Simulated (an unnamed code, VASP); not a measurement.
# VSe2: VASP beside the unnamed code

Aim: how closely do two programs agree when they are given the same cell, functional and k mesh?

Program: the unnamed code. Level of theory: plane waves, with VASP 6.6.1 beside it; zone-centre phonons at LDA, DFT+U. Results are calculated unless marked as measured.

The database entry behind the starting cell differs from later determinations by our own check (c about 0.5 % long), so it need not match the best structure at ambient conditions.

## Step 1: Set-up

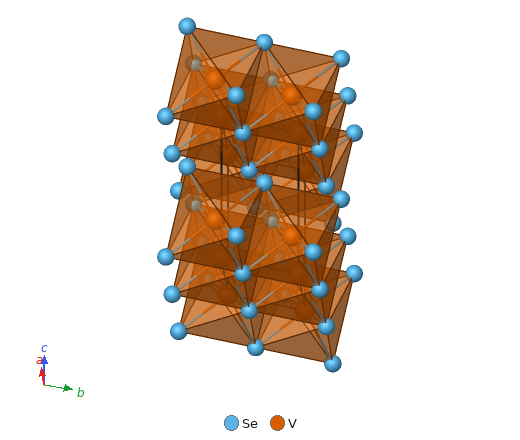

Start, viewed from a free direction; selenium blue, vanadium orange. 2×1×1 cells are drawn. Some periodic images of atoms are drawn too.

As a file:

```cif
data_structure
_symmetry_space_group_name_H-M 'P-3m1'
_symmetry_Int_Tables_number 164
_cell_length_a 3.3550
_cell_length_b 3.3550
_cell_length_c 6.1340
_cell_angle_alpha 90.000
_cell_angle_beta 90.000
_cell_angle_gamma 120.000
_cell_volume 59.79
loop_
_atom_site_label
_atom_site_type_symbol
_atom_site_symmetry_multiplicity
_atom_site_Wyckoff_symbol
_atom_site_fract_x
_atom_site_fract_y
_atom_site_fract_z
_atom_site_occupancy
Se1 Se 2 d 0.66667 0.33333 0.74861 1
V1 V 1 a 0.00000 0.00000 0.00000 1
```

## Step 2: VASP: zone-centre phonons, LDA, DFT+U

Second derivatives magnify differences that forces hide, and they need a tight electronic threshold.

Lines of VASP's logs that name or quote its potential files are left out.

The input, INCAR:

```
SYSTEM = VSe2
PREC = Accurate
ENCUT = 450
EDIFF = 1E-08
NELM = 100
ISMEAR = 1
SIGMA = 0.15
LREAL = .FALSE.
ALGO = Normal
GGA = CA
NBANDS = 20
ISPIN = 2
MAGMOM = 0 0 2
LDAU = .TRUE.
LDAUTYPE = 2
LDAUL = -1 2
LDAUU = 0 3.25
LDAUJ = 0 0
LDAUPRINT = 1
LASPH = .TRUE.
LMAXMIX = 4
LORBIT = 11
LWAVE = .FALSE.
LCHARG = .FALSE.
KPAR = 2
IBRION = 6
NFREE = 2
POTIM = 0.015
NSW = 1
ISIF = 2
```

The input, POSCAR:

```
VSe2
1.0
    3.3550000000      0.0000000000      0.0000000000
   -1.6775000000      2.9055152297      0.0000000000
    0.0000000000      0.0000000000      6.1340000000
Se V
2 1
Direct
    0.6666666667      0.3333333333      0.7486061107
    0.3333333333      0.6666666667      0.2513938893
    0.0000000000      0.0000000000      0.0000000000
```

The input, KPOINTS:

```
Automatic mesh
0
Gamma
12 12 6
0 0 0
```

The projector-augmented-wave data sets are Se and V_sv (LDA family, release 64).

Command:

```bash
$ mpirun -np 2 vasp_std
```

Numbers of over 12 decimals in the logs are rounded to 6 here.

Output:

```text
[banner, memory and clock lines left out]
running    2 mpi-ranks, on    1 nodes
 distrk:  each k-point on    1 cores,    2 groups
 distr:  one band on    1 cores,    1 groups

 POSCAR found type information on POSCAR SeV
 POSCAR found :  2 types and       3 ions
 LDA part: xc-table for (Slater(with rela. corr.)+CA(PZ))
 , standard interpolation
 POSCAR, INCAR and KPOINTS ok, starting setup
 FFT: planning ... GRIDC
 FFT: planning ... GRID_SOFT
 FFT: planning ... GRID
 WAVECAR not read
 entering main loop
       N       E                     dE             d eps       ncg     rms          rms(c)
DAV:   1     0.185669561143E+03    0.18567E+03   -0.11069E+04  8136   0.106E+03
DAV:   2    -0.976551425290E+01   -0.19544E+03   -0.18971E+03  8724   0.307E+02
DAV:   3    -0.199962647174E+02   -0.10231E+02   -0.10092E+02  9496   0.688E+01
DAV:   4    -0.201209193045E+02   -0.12465E+00   -0.12456E+00  9164   0.798E+00
DAV:   5    -0.201218894068E+02   -0.97010E-03   -0.96999E-03  9460   0.770E-01    0.215E+01
DAV:   6    -0.222743192969E+02   -0.21524E+01   -0.70455E+01  8284   0.518E+01    0.246E+01
DAV:   7    -0.178334982331E+02    0.44408E+01   -0.75631E+01  9356   0.547E+01    0.916E+00
DAV:   8    -0.172136169197E+02    0.61988E+00   -0.29099E+00  8836   0.107E+01    0.373E+00
DAV:   9    -0.171572359187E+02    0.56381E-01   -0.70245E-01  8956   0.478E+00    0.139E+00
DAV:  10    -0.171687926763E+02   -0.11557E-01   -0.67481E-02  8964   0.139E+00    0.854E-01
DAV:  11    -0.171703278134E+02   -0.15351E-02   -0.45941E-02  9152   0.125E+00    0.371E-01
DAV:  12    -0.171733954048E+02   -0.30676E-02   -0.15648E-02  8852   0.620E-01    0.295E-01
DAV:  13    -0.171757132836E+02   -0.23179E-02   -0.12530E-02  9676   0.369E-01    0.218E-01
DAV:  14    -0.171771279365E+02   -0.14147E-02   -0.71271E-03  9844   0.261E-01    0.179E-01
DAV:  15    -0.171792289128E+02   -0.21010E-02   -0.53383E-02  9704   0.718E-01    0.111E-01
DAV:  16    -0.171792714680E+02   -0.42555E-04   -0.96742E-04  8724   0.220E-01    0.472E-02
DAV:  17    -0.171792735138E+02   -0.20459E-05   -0.20856E-04  9328   0.631E-02    0.220E-02
DAV:  18    -0.171792933971E+02   -0.19883E-04   -0.38839E-04 10184   0.586E-02    0.138E-02
DAV:  19    -0.171792964871E+02   -0.30901E-05   -0.13508E-05  9456   0.220E-02    0.518E-03
DAV:  20    -0.171792965556E+02   -0.68406E-07   -0.83327E-07  9784   0.613E-03    0.283E-03
DAV:  21    -0.171792965742E+02   -0.18644E-07   -0.61025E-07  9076   0.279E-03    0.124E-03
DAV:  22    -0.171792965993E+02   -0.25089E-07   -0.59138E-07  9100   0.233E-03    0.540E-04
DAV:  23    -0.171792965994E+02   -0.12506E-09   -0.28459E-08  5744   0.669E-04
   1 F= -.17179297E+02 E0= -.17180387E+02  d E =0.327061E-02  mag=     1.0477
[...]
3 F= -.17178769E+02 E0= -.17179845E+02  d E =0.322598E-02  mag=     1.0493
[...]
4 F= -.17178184E+02 E0= -.17179360E+02  d E =0.352690E-02  mag=     1.0363
[...]
5 F= -.17178181E+02 E0= -.17179199E+02  d E =0.305339E-02  mag=     1.0596
[...]
6 F= -.17178625E+02 E0= -.17179711E+02  d E =0.325827E-02  mag=     1.0483
[...]
7 F= -.17178625E+02 E0= -.17179711E+02  d E =0.325873E-02  mag=     1.0483
[...]
8 F= -.17177489E+02 E0= -.17178574E+02  d E =0.325481E-02  mag=     1.0487
 Finite differences progress:
  Degree of freedom:   4/  4
  Displacement:        1/  2
  Total:               7/  8
 bond charge predicted
       N       E                     dE             d eps       ncg     rms          rms(c)
DAV:   1    -0.171447701121E+02    0.32719E-01   -0.41159E+00 10400   0.422E+01    0.565E-01
DAV:   2    -0.171776724485E+02   -0.32902E-01   -0.35527E-01  8000   0.437E+00    0.284E-01
DAV:   3    -0.171778152946E+02   -0.14285E-03   -0.64312E-03  9240   0.704E-01    0.186E-01
DAV:   4    -0.171775830345E+02    0.23226E-03   -0.25816E-03  8796   0.409E-01    0.112E-01
DAV:   5    -0.171774854719E+02    0.97563E-04   -0.47937E-04  9172   0.242E-01    0.425E-02
DAV:   6    -0.171774888909E+02   -0.34190E-05   -0.36433E-05  9888   0.540E-02    0.205E-02
DAV:   7    -0.171774889715E+02   -0.80578E-07   -0.47020E-06  8776   0.167E-02    0.788E-03
DAV:   8    -0.171774888549E+02    0.11659E-06   -0.61305E-07  9900   0.863E-03    0.287E-03
DAV:   9    -0.171774888722E+02   -0.17270E-07   -0.10648E-07  9112   0.402E-03    0.784E-04
DAV:  10    -0.171774888722E+02    0.28649E-10   -0.14384E-08  5080   0.959E-04
   9 F= -.17177489E+02 E0= -.17178574E+02  d E =0.325473E-02  mag=     1.0487
 Finite differences progress:
  Degree of freedom:   4/  4
  Displacement:        2/  2
  Total:               8/  8
```

OUTCAR, selected parts (step 2):

```text
ion  position               nearest neighbor table
   1  0.667  0.333  0.749-   3 2.48   3 2.48   3 2.48
   2  0.333  0.667  0.251-   3 2.48   3 2.48   3 2.48
   3  0.000  0.000  0.000-   1 2.48   2 2.48   1 2.48   2 2.48   1 2.48   2 2.48

  LATTYP: Found a hexagonal cell.
 ALAT       =     3.3550000000
 C/A-ratio  =     1.8283159463

 Subroutine GETGRP returns: Found 12 space group operations
 (whereof 12 operations were pure point group operations)

The static configuration has the point symmetry D_3d.

 Found    100 irreducible k-points:

   k-points           NKPTS =    100   k-points in BZ     NKDIM =    100   number of bands    NBANDS=     20

   dimension x,y,z NGX =    24 NGY =   24 NGZ =   42
   dimension x,y,z NGXF=    48 NGYF=   48 NGZF=   84

   ENCUT  =  450.0 eV  33.07 Ry    5.75 a.u.   5.80  5.80 10.61*2*pi/ulx,y,z

   NELECT =      25.0000    total number of electrons

 k-points in reciprocal lattice and weights: Automatic mesh
   0.00000000  0.00000000  0.00000000       0.001
   0.08333333 -0.00000000  0.00000000       0.007
   0.16666667  0.00000000  0.00000000       0.007
   0.25000000  0.00000000  0.00000000       0.007
   0.33333333  0.00000000  0.00000000       0.007
   0.41666667 -0.00000000  0.00000000       0.007
   0.50000000  0.00000000  0.00000000       0.003
   0.08333333  0.08333333  0.00000000       0.007
   0.16666667  0.08333333  0.00000000       0.014
[...]
18      12.4875      0.00000
    ...

 k-point     5 :       0.3333    0.0000    0.0000
  band No.  band energies     occupation
    ...
      9       1.3980      1.00000
     10       2.8795      1.00000
     11       3.5366      1.00000
     12       4.1813      1.00000
     13       4.2484      1.00000
     14       5.7648      0.05393
     15       6.0885     -0.00025
     16       8.1139     -0.00000
     17       8.4809     -0.00000
     18      11.9757      0.00000
    ...

 k-point     6 :       0.4167   -0.0000    0.0000
  band No.  band energies     occupation
    ...
      9       1.5984      1.00000
     10       2.7810      1.00000
     11       2.8697      1.00000
     12       4.1881      1.00000
     13       4.2065      1.00000
     14       5.8242     -0.03018
     15       5.9278     -0.01646
     16       8.0064     -0.00000
     17       8.5368     -0.00000
     18      11.7113      0.00000
    ...

 spin component 2
 k-point     1 :       0.0000    0.0000    0.0000
  band No.  band energies     occupation
    ...
      6      -7.7474      1.00000
      7      -0.4537      1.00000
      8       3.3353      1.00000
      9       3.3353      1.00000
     10       5.1497      1.00001
     11       6.2701     -0.00000
     12       6.2701     -0.00000
     13       6.4160     -0.00000
     14       6.4160     -0.00000
     15       6.7427     -0.00000
    ...

 k-point     2 :       0.0833   -0.0000    0.0000
  band No.  band energies     occupation
    ...
      7      -0.3422      1.00000
      8       3.0605      1.00000
      9       3.3501      1.00000
     10       5.1904      1.00004
     11       5.3620      1.00742
     12       5.7272      0.18194
     13       6.5535     -0.00000
     14       6.8770     -0.00000
     15       6.9462     -0.00000
     16       8.6085     -0.00000
    ...

 k-point     3 :       0.1667    0.0000    0.0000
  band No.  band energies     occupation
    ...
      8       2.4648      1.00000
      9       3.3795      1.00000
     10       3.8879      1.00000
     11       5.0982      1.00000
     12       5.1506      1.00001
     13       6.4019     -0.00000
     14       7.1813     -0.00000
     15       7.2214     -0.00000
     16       8.3504     -0.00000
     17       8.8459      0.00000
    ...

 k-point     4 :       0.2500    0.0000    0.0000
  band No.  band energies     occupation
    ...
      8       1.7570      1.00000
      9       2.4750      1.00000
     10       3.3851      1.00000
     11       4.5187      1.00000
     12       4.6861      1.00000
     13       6.1881     -0.00000
     14       7.2344     -0.00000
     15       7.5322     -0.00000
     16       8.5568     -0.00000
     17       8.9520      0.00000
    ...

  Total        0.1979839      0.1979839     -0.5249689      0.0000000     -0.0000000      0.0000000
  in kB        5.3049463      5.3049463    -14.0664572      0.0000000     -0.0000000      0.0000000
  external PRESSURE =      -1.1521882 kB  Pullay stress =       0.0000000 kB

  energy-cutoff  :      450.00
  volume of cell :       59.79
      direct lattice vectors                 reciprocal lattice vectors
     3.355000000  0.000000000  0.000000000     0.298062593  0.172086518  0.000000000
    -1.677500000  2.905515230  0.000000000     0.000000000  0.344173037  0.000000000
     0.000000000  0.000000000  6.134000000     0.000000000  0.000000000  0.163025758

 POSITION                                       TOTAL-FORCE (eV/Angst)
 -----------------------------------------------------------------------------------
      1.67750      0.96851      4.59195         0.000000      0.000000     -0.122061
     -0.00000      1.93701      1.54205         0.000000     -0.000000     -0.119168
      0.00000      0.00000     -0.01500        -0.000000     -0.000000      0.241229
 -----------------------------------------------------------------------------------
    total drift:                                0.000000      0.000000     -0.000303

  FREE ENERGIE OF THE ION-ELECTRON SYSTEM (eV)
  ---------------------------------------------------
  free  energy   TOTEN  =       -17.1774888722 eV

  energy  without entropy=      -17.1807435986  energy(sigma->0) =      -17.17857378

 Eigenvectors and eigenvalues of the dynamical matrix
 ----------------------------------------------------

   1 f  =   10.102917 THz    63.478499 2PiTHz  336.997035 cm-1    41.782288 meV
             X         Y         Z           dx          dy          dz
      1.677500  0.968505  4.591950     0.000000   -0.000000   -0.349383
     -0.000000  1.937010  1.542050     0.000000   -0.000000   -0.349383
      0.000000  0.000000  0.000000     0.000000    0.000000    0.869404

   2 f  =    6.142935 THz    38.597201 2PiTHz  204.906267 cm-1    25.405128 meV
             X         Y         Z           dx          dy          dz
      1.677500  0.968505  4.591950    -0.000000   -0.348468    0.000000
     -0.000000  1.937010  1.542050    -0.000000   -0.348468    0.000000
      0.000000  0.000000  0.000000    -0.000000    0.870138    0.000000

   3 f  =    6.142935 THz    38.597201 2PiTHz  204.906267 cm-1    25.405128 meV
             X         Y         Z           dx          dy          dz
      1.677500  0.968505  4.591950    -0.348468    0.000000   -0.000000
     -0.000000  1.937010  1.542050    -0.348468    0.000000    0.000000
      0.000000  0.000000  0.000000     0.870138    0.000000    0.000000

   4 f  =    6.030314 THz    37.889580 2PiTHz  201.149623 cm-1    24.939364 meV
             X         Y         Z           dx          dy          dz
      1.677500  0.968505  4.591950    -0.000000   -0.000000    0.707107
     -0.000000  1.937010  1.542050    -0.000000    0.000000   -0.707107
      0.000000  0.000000  0.000000     0.000000   -0.000000    0.000000

   5 f  =    4.417512 THz    27.756050 2PiTHz  147.352356 cm-1    18.269355 meV
             X         Y         Z           dx          dy          dz
      1.677500  0.968505  4.591950     0.000004    0.707107    0.000000
     -0.000000  1.937010  1.542050    -0.000004   -0.707107   -0.000000
      0.000000  0.000000  0.000000    -0.000000    0.000000    0.000000

   6 f  =    4.417512 THz    27.756050 2PiTHz  147.352356 cm-1    18.269355 meV
             X         Y         Z           dx          dy          dz
      1.677500  0.968505  4.591950     0.707107   -0.000004    0.000000
     -0.000000  1.937010  1.542050    -0.707107    0.000004   -0.000000
      0.000000  0.000000  0.000000    -0.000000   -0.000000    0.000000

   7 f/i=    0.002799 THz     0.017590 2PiTHz    0.093381 cm-1     0.011578 meV
             X         Y         Z           dx          dy          dz
      1.677500  0.968505  4.591950     0.000000   -0.000000   -0.614761
     -0.000000  1.937010  1.542050     0.000000   -0.000000   -0.614761
      0.000000  0.000000  0.000000     0.000000    0.000000   -0.494102

   8 f/i=    0.007442 THz     0.046760 2PiTHz    0.248239 cm-1     0.030778 meV
             X         Y         Z           dx          dy          dz
      1.677500  0.968505  4.591950     0.615281    0.000000   -0.000000
     -0.000000  1.937010  1.542050     0.615281    0.000000    0.000000
      0.000000  0.000000  0.000000     0.492808    0.000000    0.000000

   9 f/i=    0.007442 THz     0.046760 2PiTHz    0.248239 cm-1     0.030778 meV
             X         Y         Z           dx          dy          dz
      1.677500  0.968505  4.591950    -0.000000    0.615281    0.000000
     -0.000000  1.937010  1.542050    -0.000000    0.615281    0.000000
      0.000000  0.000000  0.000000     0.000000    0.492808    0.000000

 ELASTIC MODULI CONTR FROM IONIC RELAXATION (kBar)
 Direction    XX          YY          ZZ          XY          YZ          ZX
 --------------------------------------------------------------------------------
 XX        -319.0043   -154.8411   -553.8616     -0.0000    240.8760      0.0000
 YY        -154.8411   -319.0043   -553.8616     -0.0000   -240.8760      0.0000
 ZZ        -553.8616   -553.8616  -1294.7796     -0.0000     -0.0000      0.0000
 XY          -0.0000     -0.0000     -0.0000    -82.0816      0.0000    240.8758
 YZ         240.8760   -240.8760     -0.0000      0.0000   -706.8730     -0.0000
 ZX           0.0000      0.0000      0.0000    240.8758     -0.0000   -706.8715
 --------------------------------------------------------------------------------

 total charge
# of ion       s       p       d       tot
------------------------------------------
    1        1.483   2.344   0.048   3.875
    2        1.483   2.344   0.048   3.875
    3        2.257   6.230   2.985  11.472
--------------------------------------------------
tot          5.223  10.918   3.081  19.222

 magnetization (x)
# of ion       s       p       d       tot
------------------------------------------
    1       -0.002  -0.111   0.006  -0.107
    2       -0.002  -0.111   0.006  -0.107
    3        0.014   0.004   1.210   1.228
--------------------------------------------------
tot          0.010  -0.218   1.221   1.013

[... 2 further parts left out ...]
```

CONTCAR:

```
VSe2
   1.00000000000000
     3.3550000000000000    0.0000000000000000    0.0000000000000000
    -1.6775000000000000    2.9055152297000002    0.0000000000000000
     0.0000000000000000    0.0000000000000000    6.1340000000000003
  Se              V
     2     1
Direct
     0.6666666667000030    0.3333333332999970    0.7486061107000026
     0.3333333332999970    0.6666666667000030    0.2513938892999974
     0.0000000000000000    0.0000000000000000   -0.0024453863710466
```

[end of part 1 of 2]

[Lines on the potential files, build, host, timing and source positions are cut from VASP's logs without a mark.]

[Logs are printed without paths, hosts, clocks, repeated set-up lines and the standing remarks that a program may print on its own settings, such as how far it seeks lower states.]

[Hosts, paths, dates, database ids (printed as entryN), source tags and the programs' standing remarks are cut or masked in the printed files.]
